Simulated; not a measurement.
# How the atoms sit in MgS

Niningerite (MgS), cubic, space group Fm3̄m (No. 225); a = 5.206 Å. The picture shows the structure after relaxing cell and atoms with r²SCAN.

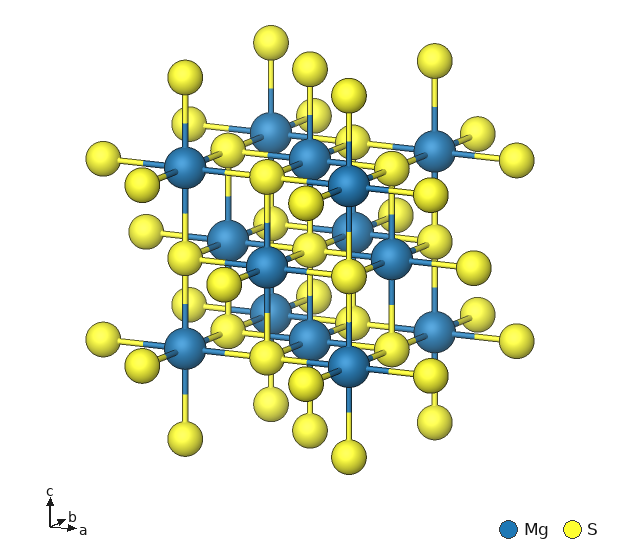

Atoms beyond the cell are drawn where they complete the neighbours of those inside.

**By how many S atoms is Mg surrounded, and in which shape?** Six S, at the corners of a regular octahedron, 2.60 Å away.

**And seen from S: to which atoms is it bound?** To six Mg.

**Which formula do these two numbers give?** Each Mg has 6 bonds to S and each S has 6 to Mg, so there is 6/6 = 1 S for each Mg: MgS.

Run time: 1.7 s on 4 threads of Arm Neoverse V1, shared host (cell relaxation, r2SCAN, MgS, 2 atoms, k-mesh 6×6×6, cutoff 500 eV).
